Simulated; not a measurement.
# How the lattice of Pb takes up heat

Lead (Pb), cubic, space group Fm3̄m (No. 225); a = 5.033 Å. The phonons behind the curve were computed with PBE by density-functional perturbation theory on 4 × 4 × 4 wavevectors (a plane-wave cutoff of 420 eV and 16 × 16 × 16 k-points), at the computed lattice constants.

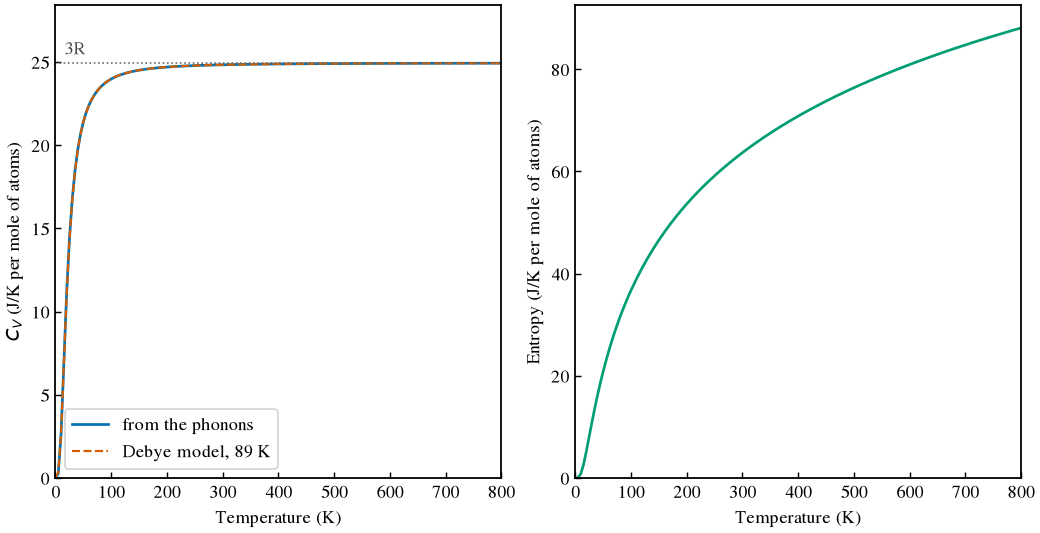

At 300 K the heat capacity is 24.8 J/K per mole of atoms, 100 % of the classical 3R = 24.9. Half of 3R is reached at 22 K and 90 % at 61 K. The highest phonon frequency is 68 cm⁻¹, which corresponds to 98 K: far below that temperature the stiffest modes are hardly excited. The dashed line is a Debye model with 89 K, taken from the second moment of the spectrum. It departs most near 15 K, where it is 0.2 J/K lower than the sum over the computed modes. The vibrational entropy at 300 K is 63.7 J/K per mole of atoms. The calculation is harmonic and at constant volume, so a measured heat capacity at constant pressure lies somewhat higher at high temperature.

The run (DFPT phonons, PBE, Pb, 1 atom, k-mesh 16×16×16, cutoff 420 eV, q-mesh 4×4×4) took 96 s on 4 threads of Arm Neoverse V2, shared host.
